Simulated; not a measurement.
# How the lattice of AlAs takes up heat

AlAs in the cubic space group F4̄3m; a = 5.629 Å. The phonons behind the curve were computed with LDA by linear response on a 4 × 4 × 4 mesh of wavevectors (a plane-wave cutoff of 420 eV and 8 × 8 × 8 k-points), at the computed lattice constants.

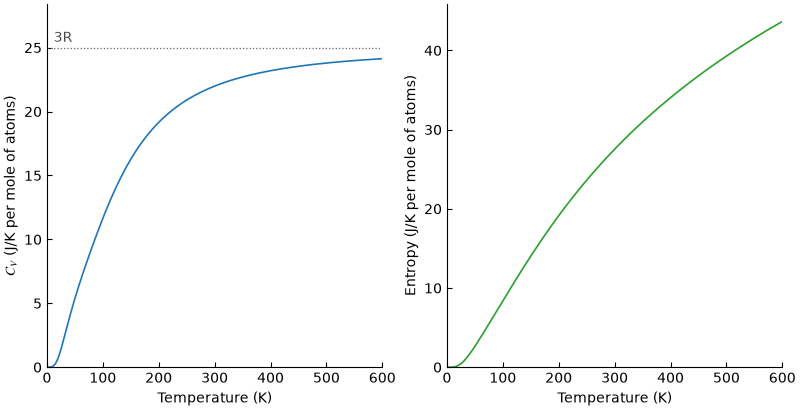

At 300 K the heat capacity is 22.0 J/K per mole of atoms, 88 % of the classical 3R = 24.9. It passes half of the classical value at 108 K. The highest phonon frequency is 395 cm⁻¹, which corresponds to 568 K: far below that temperature the stiffest modes are hardly excited. The vibrational entropy at 300 K is 27.5 J/K per mole of atoms. The calculation is harmonic and at constant volume, so a measured heat capacity at constant pressure lies somewhat higher at high temperature.

Measured cost: 82 s on 4 threads of Arm Neoverse V1, shared host (DFPT phonons, LDA, AlAs, 2 atoms, k-mesh 8×8×8, cutoff 420 eV, q-mesh 4×4×4).
